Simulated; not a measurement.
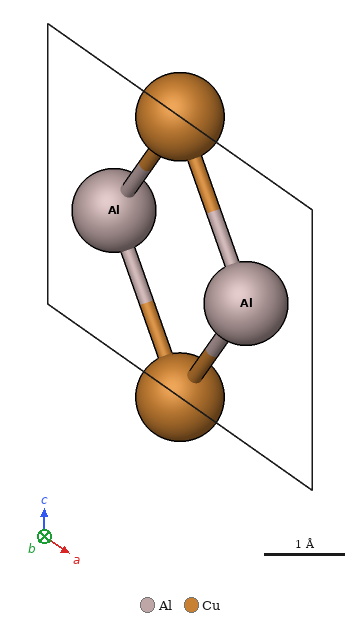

Figure 1. The structure (ball-and-stick view of the cell of the calculation, along the b axis). Near neighbours in the crystal (not all of them lie inside the picture): Al has 4 Cu at 2.48 Å; Cu has 8 Al at 2.48 Å.

## Single-point calculation, with input and output: Al$_{2}$Cu

- system: Al$_{2}$Cu (I4/mmm, 3 atoms in the cell)
- method: DFT PBE, scalar-relativistic, plane waves, PAW, no spin polarisation

The structure derives from a Materials Project entry.

### Output
```
Engine: dft, x86_64-unknown-linux-gnu
Pseudopotentials: kind: paw
Pseudopotential: Al, paw, valence charge 3, recommended cutoff 420 eV (normal), Al.paw
Pseudopotential: Cu, paw, valence charge 19, recommended cutoff 420 eV (normal), Cu.paw
Functional definition: PBE
  parameter kappa = 0.804
  parameter beta = 0.06672455060314922
  exchange = pbe_x(kappa = kappa, mu = beta*pi^2/3)
  correlation = pbe_c(beta = beta)
Crystal: 3 atoms, lattice volume = 47.012 Å³
Basis set: ecut = 420 eV, 925 PW (Γ), exchange–correlation on 60×60×60 points (8 copies of the dense FFT grid, shifted against one another)
Bands: 17, of which v1, the nominal top of the filled ones, is band 13 counted from 1 (12 counted from 0)
Symmetry: 16 space group operations
Space group: I4/mmm (ITA 139), of the structure as read, at distance tolerance 3.6e-5 Å
k-points: 30 of 216
Non-local potential: Al, projectors of the file, l = 0: 2, l = 1: 2, l = 2: 1
Non-local potential: Cu, projectors of the file, l = 0: 3, l = 1: 2, l = 2: 3, l = 3: 1
PAW form: soft (Blöchl's): semilocal exchange-correlation on the pseudo side does not see the compensation charge
PAW one-centre angular grid: Al, 110 points (default); XC on 64 Gauss nodes
PAW one-centre angular grid: Cu, 590 points (default); XC on 64 Gauss nodes
Initial density: superposition of atomic densities (neutral atoms: chi_scale 0, normalization atom), corrected by the library's trained network
Initial wavefunctions: pseudopotential atomic-orbital guess
Functional: x = pbe(κ = 0.804, μ = 0.2195149727645171), c = pbe(β = 0.06672455060314922)
SCF iter   1: F=—  HF=-7700.725746 eV  |F-HF|=—  |Δ(HF+E_count)|=         —  Δρ=1.34e-3  dr2=6.81e-4  ethr=1.77e-3  ⟨swp⟩=5.1  Hψ=2522  notcnv=0
preconditioner: auto → Kerker (q_TF=auto, 2.456 Å⁻¹)  [metal: Δε(μ)=0.073 eV  Ē_g=8.477 eV  σ=0.100 eV  W_gap=0.39  n_scr=14 (ndim 8)  ℏωp=22.3 eV  f_vac=0.002  D(μ)=1.11/eV (n_scr^D=8)]
SCF iter   2: F=—  HF=-7700.725936 eV  |F-HF|=—  |Δ(HF+E_count)|=   1.90e-4  Δρ=7.81e-4  dr2=2.75e-4  ethr=2.72e-6  ⟨swp⟩=1.8  Hψ=879  notcnv=0
SCF iter   3: F=—  HF=-7700.726151 eV  |F-HF|=—  |Δ(HF+E_count)|=   2.15e-4  Δρ=2.01e-4  dr2=3.28e-5  ethr=1.10e-6  ⟨swp⟩=2.2  Hψ=733  notcnv=0
SCF iter   4: F=—  HF=-7700.726182 eV  |F-HF|=—  |Δ(HF+E_count)|=   3.13e-5  Δρ=1.99e-4  dr2=1.57e-5  ethr=1.31e-7  ⟨swp⟩=2.0  Hψ=732  notcnv=0
SCF iter   5: F=—  HF=-7700.726184 eV  |F-HF|=—  |Δ(HF+E_count)|=   2.39e-6  Δρ=1.24e-4  dr2=4.66e-6  ethr=6.29e-8  ⟨swp⟩=2.0  Hψ=706  notcnv=0
SCF iter   6: F=—  HF=-7700.726184 eV  |F-HF|=—  |Δ(HF+E_count)|=   1.99e-8  Δρ=6.83e-5  dr2=1.53e-6  ethr=1.86e-8  ⟨swp⟩=1.0  Hψ=500  notcnv=0
SCF iter   7: F=-7700.726184 eV  HF=-7700.726184 eV  |F-HF|=1.03e-7  |Δ(HF+E_count)|=   1.52e-7  Δρ=1.68e-5  dr2=8.98e-8  ethr=4.00e-10  ⟨swp⟩=3.7  Hψ=1909  notcnv=0
SCF 1 converged in 7 iterations: F = -7700.726184 eV  dr2 = 8.98e-8
  greatest PAW one-centre occupation: 1.000 electrons in one spin orbital (limit 2), on the Cu atom at site 2 (counted from 0), in its partial waves of l = 0
SCF converged after 7 iterations
Free energy (F): -7700.726184 eV
Harris-Foulkes:  -7700.726184 eV  (|F-HF|=1.03e-7)
Internal energy: -7700.720638 eV  (E = F + TS)
E sigma→0 (E₀):  -7700.723411 eV
Entropy (-TS):   -0.005546 eV (-1.849 meV/atom)
Fermi energy:    9.398470 eV
--- Per-component energies (eV) ---
  E_band       = -490.543752
  E_kinetic    = 346.535842
  E_local      = -5881.763986  (includes V_loc(G=0)·N_el)
  E_nonlocal   = 401.006882
  E_hartree    = 2632.258811
  E_xc         = -170.630628
  E_vxc        = -175.664524  (∫ρ·V_xc dr)
  E_paw        = -2589.965986  (= ΣΔE_a)
  E_vpaw       = -445.203513  (= ΣTr[D̂ρ^β])
  E_aug_tail   = 0.000262  (compensation charges beyond the density's cutoff)
  E_ewald      = -2438.161835
  E_smearing   = -0.005546  (= −TS)
  E_closure    = -0.000000  (closes the sum)
  Σ components = -7700.726184   (vs F -7700.726184, Δ=0.00e0)
--- Forces (eV/Å), atoms counted from 1 ---
  atom   1  Al     0.00000000     0.00000000     0.00000000
  atom   2  Al     0.00000000    -0.00000000     0.00000000
  atom   3  Cu     0.00000000     0.00000000     0.00000000
  max |Σ_I F_I| component: 3.47e-18 eV/Å
--- Stress (GPa, compression-positive) ---
        2.768562       0.000000      -0.000000
        0.000000       2.768562      -0.000000
        0.000000       0.000000       2.829569
  P = ⅓ Tr σ = 2.7889 GPa (27.889 kbar)
--- Band table (eV; the first three rows and the last of 30) ---
  k-point 0: bands = ["-104.4493", "-61.7939", "-61.7939", "-61.7901", "-0.8550", "4.8631", "4.8701", "4.8701", "5.4332", "5.4448", "12.3272", "12.3272", "12.3648", "12.3801", "12.4439", "12.4439", "13.7982"]
  k-point 1: bands = ["-104.4493", "-61.7939", "-61.7939", "-61.7901", "-0.3575", "4.7269", "4.9416", "4.9505", "5.3443", "5.4826", "9.8540", "9.9117", "10.5887", "11.1267", "13.0252", "15.4711", "15.5736"]
  k-point 2: bands = ["-104.4493", "-61.7940", "-61.7939", "-61.7901", "1.1063", "4.4373", "5.0311", "5.1765", "5.1889", "5.5640", "7.2437", "8.1335", "8.1864", "10.1700", "11.4268", "17.9159", "17.9524"]
  k-point 29: bands = ["-104.4493", "-61.7939", "-61.7939", "-61.7902", "3.3174", "3.5647", "4.2637", "5.3864", "5.3864", "5.6017", "5.7209", "7.4110", "7.4110", "9.7974", "10.9696", "18.4382", "20.1535"]
```

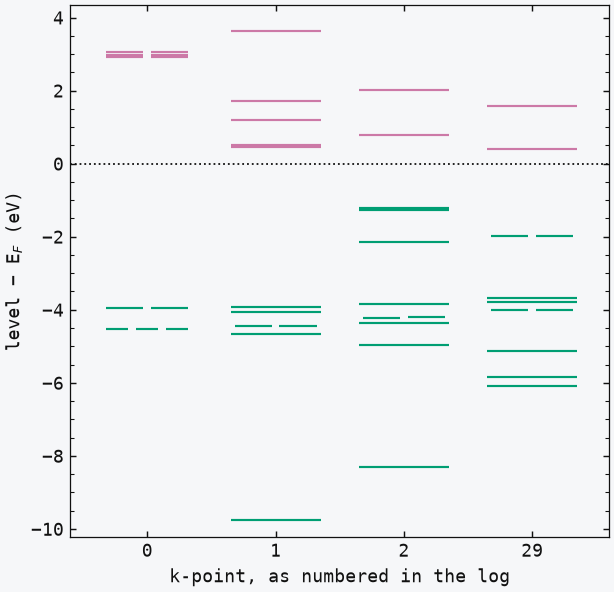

Figure 2. Kohn–Sham levels near the Fermi level (dotted) at the few k-points that the log prints; levels within 0.02 eV of each other stand side by side. The system is metallic on the full mesh.

This output came from the following input.

### The input
```yaml
crystal:
  lattice:
    - [-2.0303375, 2.0303375, 2.851094]
    - [2.0303375, -2.0303375, 2.851094]
    - [2.0303375, 2.0303375, -2.851094]
  atoms:
    - { symbol: Al, position: [0.75, 0.25, 0.5] }
    - { symbol: Al, position: [0.25, 0.75, 0.5] }
    - { symbol: Cu, position: [0.5, 0.5, 0.0] }
basis:
  ecutwfc: 420
kpoints:
  mp_grid: { grid: [6, 6, 6] }
hamiltonian:
  xc: pbe
scf:
  occupations: { method: gaussian, width: 0.1 }
output:
  forces: true
  stress: true
  eigenvalues: true
```

Command:
```bash
dft run input.yaml --threads 1 --pin off --max-ram 2560MiB --backend cpu --events-out ev --progress --plain --runs-dir out
```

### Results in brief

| quantity | value |
| --- | --- |
| outcome | converged |
| space group (tolerance 0.01 Å) | I4/mmm (139) |
| electrons treated | 25 |
| free energy | −7700.7262 eV |
| Fermi energy | 9.398 eV |
| gap on the k-point mesh | none (metallic) |
| pressure | 2.79 GPa |
| largest force (length of the vector) | under 0.001 eV/Å |
| hardware | 1 thread of Intel Xeon (Sapphire Rapids), 64 GiB of memory available, shared host |
| wall time | 1.5 s |
| peak memory | 0.37 GiB |
